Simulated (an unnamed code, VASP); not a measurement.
# Cross-check of CdAu between VASP and the unnamed code, part 2 of 3

Aim: how closely do two programs agree when they are given the same cell, functional and k mesh? Of the first pair: The structure shown is the end of the VASP relaxation below. Valence electrons are named where the data sets of a main pair hold unlike numbers.

VASP 6.6.1 and the unnamed code.

So far: Starting point; VASP: relaxation, PBEsol.

### 3. The unnamed code: single point, PBEsol

Level of this step: the unnamed code beside VASP: Kohn-Sham DFT, plane waves, PBEsol (unnamed code).

The unnamed code runs on its default PAW (the set named soft_2) files.

The same cell, functional, mesh and smearing now go to the unnamed code, which takes its cutoff from its data sets.

Contents of input.yaml:

```yaml
crystal:
  lattice:
    - [3.154, 0.0, 0.0]
    - [0.0, 4.8644, 0.0]
    - [0.0, 0.0, 26.91125]
  atoms:
    - { symbol: Cd, position: [0.0, 0.312, 0.27869385] }
    - { symbol: Cd, position: [0.0, 0.688, 0.36721631] }
    - { symbol: Cd, position: [0.0, 0.312, 0.45573877] }
    - { symbol: Cd, position: [0.0, 0.70734544, 0.54419951] }
    - { symbol: Cd, position: [0.0, 0.29427752, 0.6324665] }
    - { symbol: Cd, position: [0.0, 0.69901431, 0.72531636] }
    - { symbol: Au, position: [0.5, 0.812, 0.27869385] }
    - { symbol: Au, position: [0.5, 0.188, 0.36721631] }
    - { symbol: Au, position: [0.5, 0.812, 0.45573877] }
    - { symbol: Au, position: [0.5, 0.19976266, 0.54419755] }
    - { symbol: Au, position: [0.5, 0.7961867, 0.63312214] }
    - { symbol: Au, position: [0.5, 0.19946238, 0.71972894] }
hamiltonian:
  xc: pbesol
  pseudopotentials: { kind: paw }
kpoints:
  mp_grid: { grid: [6, 4, 1] }
scf:
  occupations: { method: methfessel_paxton, width: 0.1 }
  n_extra_bands: 7
efield:
  axis: 3
  dipole_correction: true
  ramp_width: 0.04
output:
  forces: true
  eigenvalues: true
```

Launch:

```console
$ dft run input.yaml --threads 4 --pin off --max-ram 9216MiB --backend cpu --events-out ev --progress --plain --runs-dir out
```

Numbers of over 12 decimals in the logs are rounded to 6 here.

Log:

```text
scf.n_extra_bands = 7 over 117 filled bands (N_el = 234.0): the run solves 124 bands
Engine: dft, x86_64-unknown-linux-gnu
Pseudopotentials: kind: paw
Pseudopotential: Cd, paw, valence charge 20, recommended cutoff 420 eV (normal), Cd.paw
Pseudopotential: Au, paw, valence charge 19, recommended cutoff 420 eV (normal), Au.paw
Functional definition: PBEsol
  exchange = pbesol_x
  correlation = pbesol_c
Crystal: 12 atoms, lattice volume = 412.881 Å³
Basis set: ecut = 420 eV, 8107 PW (Γ), exchange–correlation on 48×72×360 points (8 copies of the dense FFT grid, shifted against one another)
Bands: 124, of which v1, the nominal top of the filled ones, is band 117 counted from 1 (116 counted from 0)
Symmetry: 2 space group operations
Space group: Pm (ITA 6), of the structure as read, at distance tolerance 7.4e-5 Å
k-points: 12 of 24 (time reversal used)
Non-local potential: Cd, projectors of the file, l = 0: 3, l = 1: 2, l = 2: 2, l = 3: 1
Non-local potential: Au, projectors of the file, l = 0: 3, l = 1: 2, l = 2: 2, l = 3: 1
PAW form: soft (Blöchl's): semilocal exchange-correlation on the pseudo side does not see the compensation charge
PAW frozen core: Cd, regenerated for the run's functional, and the local potential with it (the file was generated under x = pbe(κ = 0.804, μ = 0.219515), c = pbe(β = 0.066725))
PAW frozen core: Au, regenerated for the run's functional, and the local potential with it (the file was generated under x = pbe(κ = 0.804, μ = 0.219515), c = pbe(β = 0.066725))
PAW one-centre angular grid: Cd, 590 points (default); XC on 64 Gauss nodes
PAW one-centre angular grid: Au, 590 points (default); XC on 64 Gauss nodes
Initial density: superposition of atomic densities (neutral atoms: chi_scale 0, normalization atom), corrected by the library's trained network
Initial wavefunctions: pseudopotential atomic-orbital guess
Functional: x = pbesol(κ = 0.804, μ = 0.123457), c = pbesol(β = 0.046)
SCF iter   1: F=—  HF=-127147.624455 eV  |F-HF|=—  |Δ(HF+E_count)|=         —  Δρ=4.06e-3  dr2=9.01e-2  ethr=1.77e-3  p=0.008 e·Å  D=3.64e-3 V/Å  ΔV_dip=-0.10 eV  dr2_dipole=3.53e-3  V_vac-E_F(+/−)=4.77/4.87 eV  ⟨swp⟩=6.2  Hψ=5660  notcnv=0
efield: sawtooth ramp at fractional position 0.9820 (placed from the atoms, in the widest stretch of the axis that holds none; the zero of the levels goes with the place), width 0.0400; the density the first Hamiltonian is built on has a dipole p = 0.008 e·Å; the dipole correction subtracts the counter field D = 3.64e-3 V/Å, which shifts the + side's vacuum level by -0.10 eV against the − side's; the planar-averaged density in the ramp window peaks in size at 6.7e-5 e/Å³
preconditioner: auto → LDOS  [metal: Δε(μ)=0.030 eV  Ē_g=8.116 eV  σ=0.100 eV  W_gap=0.25  n_scr=112 (ndim 8)  ℏωp=21.5 eV  f_vac=0.436  D(μ)=6.26/eV (n_scr^D=32)  β→1.0]
SCF iter   2: F=—  HF=-127147.616952 eV  |F-HF|=—  |Δ(HF+E_count)|=   7.50e-3  S|Δr|=    0.00e0  Δρ=4.49e-3  dr2=6.40e-2  ethr=3.85e-5  p=0.007 e·Å  D=3.21e-3 V/Å  ΔV_dip=-0.09 eV  dr2_dipole=1.73e-4  V_vac-E_F(+/−)=4.70/4.79 eV  ⟨swp⟩=2.9  Hψ=3624  notcnv=0  defer=18
SCF iter   3: F=—  HF=-127147.595450 eV  |F-HF|=—  |Δ(HF+E_count)|=   2.15e-2  S|Δr|=    0.00e0  Δρ=4.32e-4  dr2=2.84e-3  ethr=2.74e-5  p=0.007 e·Å  D=3.12e-3 V/Å  ΔV_dip=-0.08 eV  dr2_dipole=2.87e-4  V_vac-E_F(+/−)=4.69/4.78 eV  ⟨swp⟩=2.0  Hψ=2732  notcnv=0  defer=18
SCF iter   4: F=—  HF=-127147.595193 eV  |F-HF|=—  |Δ(HF+E_count)|=   2.57e-4  S|Δr|=    0.00e0  Δρ=1.50e-4  dr2=2.52e-4  ethr=1.21e-6  p=0.007 e·Å  D=2.91e-3 V/Å  ΔV_dip=-0.08 eV  dr2_dipole=3.26e-5  V_vac-E_F(+/−)=4.68/4.75 eV  ⟨swp⟩=2.2  Hψ=2273  notcnv=0  defer=18
SCF iter   5: F=—  HF=-127147.595169 eV  |F-HF|=—  |Δ(HF+E_count)|=   2.42e-5  S|Δr|=    0.00e0  Δρ=7.00e-5  dr2=2.81e-5  ethr=1.08e-7  p=0.006 e·Å  D=2.82e-3 V/Å  ΔV_dip=-0.08 eV  dr2_dipole=2.94e-6  V_vac-E_F(+/−)=4.67/4.75 eV  ⟨swp⟩=2.0  Hψ=2210  notcnv=0  defer=18
SCF iter   6: F=—  HF=-127147.595265 eV  |F-HF|=—  |Δ(HF+E_count)|=   9.62e-5  S|Δr|=    0.00e0  Δρ=2.36e-5  dr2=2.83e-6  ethr=1.20e-8  p=0.006 e·Å  D=2.79e-3 V/Å  ΔV_dip=-0.08 eV  dr2_dipole=6.83e-7  V_vac-E_F(+/−)=4.67/4.75 eV  ⟨swp⟩=2.2  Hψ=2809  notcnv=0  defer=18
SCF iter   7: F=—  HF=-127147.595266 eV  |F-HF|=—  |Δ(HF+E_count)|=   1.10e-6  S|Δr|=    0.00e0  Δρ=8.45e-6  dr2=3.61e-7  ethr=1.21e-9  p=0.006 e·Å  D=2.78e-3 V/Å  ΔV_dip=-0.07 eV  dr2_dipole=1.34e-7  V_vac-E_F(+/−)=4.67/4.75 eV  ⟨swp⟩=2.6  Hψ=2804  notcnv=0  defer=18
SCF iter   8: F=-127147.595266 eV  HF=-127147.595267 eV  |F-HF|=3.49e-8  |Δ(HF+E_count)|=   2.50e-7  S|Δr|=    0.00e0  Δρ=2.54e-6  dr2=5.36e-8  ethr=4.27e-11  p=0.006 e·Å  D=2.77e-3 V/Å  ΔV_dip=-0.07 eV  dr2_dipole=3.86e-8  V_vac-E_F(+/−)=4.67/4.75 eV  ⟨swp⟩=9.4  Hψ=6773  notcnv=0
SCF 1 converged in 8 iterations: F = -127147.595266 eV  dr2 = 5.36e-8
  greatest PAW one-centre occupation: 1.001 electrons in one spin orbital (limit 2), on the Au atom at site 8 (counted from 0), in its partial waves of l = 0
SCF converged after 8 iterations
Stability not checked: this state was not tested for a lower state beside it, because cold or Methfessel-Paxton smearing, or corrected tetrahedra, fill the levels in a way that the test cannot read (fill_not_monotonic; see scf.lower_state_search)
Free energy (F): -127147.595266 eV
Harris-Foulkes:  -127147.595267 eV  (|F-HF|=3.49e-8)
Internal energy: -127147.592612 eV  (E = F + TS)
E sigma→0 (E₀):  -127147.594603 eV
Entropy (-TS):   -0.002655 eV (-0.221 meV/atom)
Fermi energy:    7.491490 eV
Dipole field:    D = 0.002584 V/Å  (p = 0.005895 e·Å, saw-weighted, corrected)
Work function:   Φ+ = 4.6745 eV   Φ− = 4.7441 eV
Levels:          The Fermi level and band energies are counted from a zero that moves with the ramp; work functions are not
--- Per-component energies (eV) ---
  E_band       = -5947.417074
  E_kinetic    = 6656.658668
  E_local      = -351280.980931  (includes V_loc(G=0)·N_el)
  E_nonlocal   = 675.964698
  E_hartree    = 173194.678883
  E_xc         = -2413.826077
  E_vxc        = -2975.875113  (∫ρ·V_xc dr)
  E_paw        = -81471.923654  (= ΣΔE_a)
  E_vpaw       = -5412.564085  (= ΣTr[D̂ρ^β])
  E_aug_tail   = 0.008491  (compensation charges beyond the density's cutoff)
  E_efield     = 0.000008  (sawtooth field / dipole correction)
  E_vefield    = 0.029309  (∫n·V_field dr)
  E_ewald      = 127487.918671
  E_core_change = 3.908633  (= ΣΔE_core)
  E_smearing   = -0.002655  (= −TS)
  E_closure    = -0.000000  (closes the sum)
  Σ components = -127147.595266   (vs F -127147.595266, Δ=0.00e0)
--- Forces (eV/Å), atoms counted from 1 ---
  atom   1  Cd     0.00000000    -0.08015023    -0.28479945
  atom   2  Cd     0.00000000     0.26998518     0.00892894
  atom   3  Cd     0.00000000    -0.21648863     0.06514589
  atom   4  Cd     0.00000000     0.00184638     0.00162101
  atom   5  Cd     0.00000000    -0.02891680    -0.00155148
  atom   6  Cd     0.00000000     0.02887621    -0.00762422
  atom   7  Au     0.00000000    -0.05601839     0.14737752
  atom   8  Au     0.00000000    -0.03222186     0.14943989
  atom   9  Au     0.00000000     0.07914135    -0.07817049
  atom  10  Au     0.00000000     0.03716696     0.00858026
  atom  11  Au     0.00000000    -0.00474603     0.00935214
  atom  12  Au     0.00000000     0.00152845    -0.01830766
  max |Σ_I F_I| component: 7.67e-6 eV/Å
--- Band table (eV; the first three rows and the last of 12) ---
  k-point 0: bands = [... 113 lower, 5.6890, 6.1965, 6.5438, 6.8197, 7.5443, 7.8827, 8.1431, 8.3015, ... 3 higher]
  k-point 1: bands = [... 113 lower, 4.5701, 4.8289, 5.2549, 6.2086, 6.4360, 7.3934, 7.6508, 9.1765, ... 3 higher]
  k-point 2: bands = [... 113 lower, 4.3923, 4.7140, 4.9107, 5.7520, 5.9737, 7.5377, 7.5883, 9.1961, ... 3 higher]
  k-point 11: bands = [... 113 lower, 6.3278, 6.4548, 6.6429, 6.6822, 6.7133, 7.1995, 7.2117, 8.5739, ... 3 higher]
```

The job ended after 8.7 s (4 threads of Intel Xeon 6975P-C (Granite Rapids), shared host; peak memory 1.4 GiB).

### 4. Differences

Known differences besides the potentials themselves: the data sets hold 234 valence electrons in the unnamed code (on its default PAW (the set named soft_2) files) and 138 in VASP; the cutoff is 420 eV in the unnamed code and 300 eV in VASP (PREC = Normal); the unnamed code makes its cores anew for this functional, VASP keeps those of its PBE data sets; VASP leaves aspherical gradient terms in its spheres out (LASPH is not set), the unnamed code keeps them. Total energies have different zeros and are not compared.

Forces on 8 of the 12 atoms, those with the largest forces and the largest differences (eV/Å; atoms numbered as in POSCAR):

```tsv
atom	unnamed code x, y, z	VASP x, y, z
Cd1	0.000, -0.080, -0.285	0.000, -0.080, -0.315
Cd2	0.000, 0.270, 0.009	0.000, 0.274, 0.011
Cd3	0.000, -0.216, 0.065	0.000, -0.219, 0.066
Au7	0.000, -0.056, 0.147	0.000, -0.048, 0.120
Au8	0.000, -0.032, 0.149	0.000, -0.045, 0.151
Au9	0.000, 0.079, -0.078	0.000, 0.092, -0.078
Au10	0.000, 0.037, 0.009	0.000, 0.023, 0.009
Au12	0.000, 0.002, -0.018	0.000, -0.011, 0.012
```

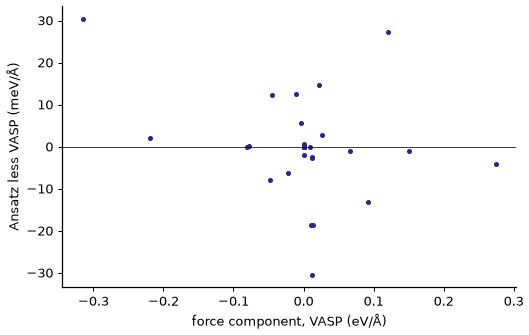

Difference of the force components against their size.

The forces differ by 11 meV/Å r.m.s., which is 12.0 % of the r.m.s. force of 0.090 eV/Å (both taken over all components, held atoms included). VASP's last cycles still show a density residual of 2e-03, so its state may not be settled. With vacuum in the cell, a pressure given here is an average over mostly empty space and none of the material.

### 5. The unnamed code: band structure, PBEsol

With cell and atoms fixed, the geometry can't cause a difference; cores, projectors, grids and the points listed under the comparison can.

Contents of input.yaml:

```yaml
crystal:
  lattice:
    - [3.154, 0.0, 0.0]
    - [0.0, 4.8644, 0.0]
    - [0.0, 0.0, 26.91125]
  atoms:
    - { symbol: Cd, position: [0.0, 0.312, 0.27869385] }
    - { symbol: Cd, position: [0.0, 0.688, 0.36721631] }
    - { symbol: Cd, position: [0.0, 0.312, 0.45573877] }
    - { symbol: Cd, position: [0.0, 0.7073454369, 0.5441995068] }
    - { symbol: Cd, position: [0.0, 0.2942775217, 0.6324664963] }
    - { symbol: Cd, position: [0.0, 0.6990143113, 0.7253163562] }
    - { symbol: Au, position: [0.5, 0.812, 0.27869385] }
    - { symbol: Au, position: [0.5, 0.188, 0.36721631] }
    - { symbol: Au, position: [0.5, 0.812, 0.45573877] }
    - { symbol: Au, position: [0.5, 0.1997626638, 0.544197554] }
    - { symbol: Au, position: [0.5, 0.7961866974, 0.6331221375] }
    - { symbol: Au, position: [0.5, 0.1994623807, 0.7197289409] }
hamiltonian:
  xc: pbesol
  pseudopotentials: { kind: paw }
kpoints:
  mp_grid: { grid: [6, 4, 1] }
  band_path:
    path:
      - [0.0, 0.0, 0.0]
      - [0.07692, 0.0, 0.0]
      - [0.15385, 0.0, 0.0]
      - [0.26923, 0.0, 0.0]
      - [0.34615, 0.0, 0.0]
      - [0.42308, 0.0, 0.0]
      - [0.5, 0.0, 0.0]
      - [0.5, 0.07692, 0.0]
      - [0.5, 0.19231, 0.0]
      - [0.5, 0.26923, 0.0]
      - [0.5, 0.34615, 0.0]
      - [0.5, 0.46154, 0.0]
      - [0.5, 0.5, 0.0]
      - [0.42308, 0.5, 0.0]
      - [0.30769, 0.5, 0.0]
      - [0.23077, 0.5, 0.0]
      - [0.11538, 0.5, 0.0]
      - [0.03846, 0.5, 0.0]
      - [0.0, 0.5, 0.0]
      - [0.0, 0.38462, 0.0]
      - [0.0, 0.30769, 0.0]
      - [0.0, 0.23077, 0.0]
      - [0.0, 0.11538, 0.0]
      - [0.0, 0.03846, 0.0]
      - [0.03846, 0.03846, 0.0]
      - [0.11538, 0.11538, 0.0]
      - [0.19231, 0.19231, 0.0]
      - [0.30769, 0.30769, 0.0]
      - [0.38462, 0.38462, 0.0]
      - [0.5, 0.5, 0.0]
    npoints: 1
scf:
  occupations: { method: methfessel_paxton, width: 0.1 }
  n_extra_bands: 12
efield:
  axis: 3
  dipole_correction: true
  ramp_width: 0.04
output:
  forces: true
  eigenvalues: true
```

Log:

```text
[...]
Crystal: 12 atoms, lattice volume = 412.881 Å³
Basis set: ecut = 420 eV, 8107 PW (Γ), exchange–correlation on 48×72×360 points (8 copies of the dense FFT grid, shifted against one another)
Bands: 129, of which v1, the nominal top of the filled ones, is band 117 counted from 1 (116 counted from 0)
Symmetry: 2 space group operations
[...]
k-point 0: bands = [... 113 lower, 5.6890, 6.1965, 6.5438, 6.8197, 7.5443, 7.8827, 8.1431, 8.3015, ... 8 higher]
  k-point 1: bands = [... 113 lower, 4.5701, 4.8289, 5.2549, 6.2086, 6.4360, 7.3934, 7.6508, 9.1765, ... 8 higher]
  k-point 2: bands = [... 113 lower, 4.3923, 4.7140, 4.9107, 5.7520, 5.9737, 7.5377, 7.5883, 9.1961, ... 8 higher]
  k-point 11: bands = [... 113 lower, 6.3278, 6.4548, 6.6429, 6.6822, 6.7133, 7.1995, 7.2117, 8.5739, ... 8 higher]
[key lines of the parts left out:]
SCF converged after 8 iterations
Free energy (F): -127147.595267 eV
Fermi energy:    7.491497 eV
Dipole field:    D = 0.002593 V/Å  (p = 0.005916 e·Å, saw-weighted, corrected)
Work function:   Φ+ = 4.6744 eV   Φ− = 4.7442 eV
```

Run time: 24 s. Hardware: 4 threads; peak memory 1.9 GiB.

(Part 2 of 3 ends here.)

[Lines on the potential files, build, host, timing and source positions are cut from VASP's logs without a mark.]

[Logs are printed without paths, hosts, clocks, repeated set-up lines and the standing remarks that a program may print on its own settings, such as how far it seeks lower states.]

[Hosts, paths, dates, database ids (printed as entryN), source tags and the programs' standing remarks are cut or masked in the printed files.]
